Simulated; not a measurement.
# Lead: reflectivity from infrared to ultraviolet

Lead (Pb), cubic, space group Fm3̄m (No. 225); a = 4.950 Å. The program computed the response with r²SCAN, for independent particles, on a mesh of 12 × 12 × 12 k-points. The carriers enter as a Drude term with a damping of 0.05 eV, which is set by hand.

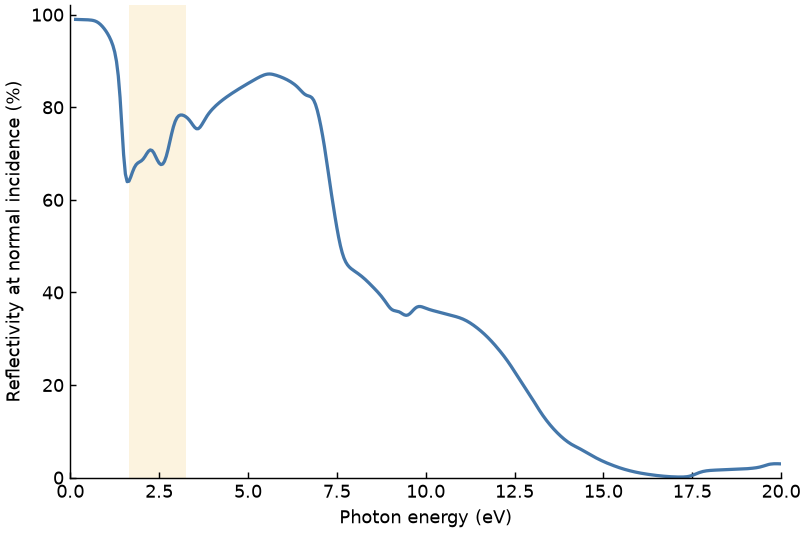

At 0.5 eV the metal reflects 99 % of the light. Within the visible range (shaded) the value runs between 64 and 78 %. Reflectivity falls under one half at 7.7 eV. The carriers alone would have a plasma energy of 9.7 eV; transitions between bands shape the curve as well.

Local fields are left out. Spin–orbit coupling, sizeable for Pb, isn't included.

The run (SCF and optical response, r2SCAN, Pb, 1 atom, k-mesh 10×10×10, cutoff 500 eV, dense mesh 12×12×12) took 14 s on 4 threads of Arm Neoverse V1, shared host.
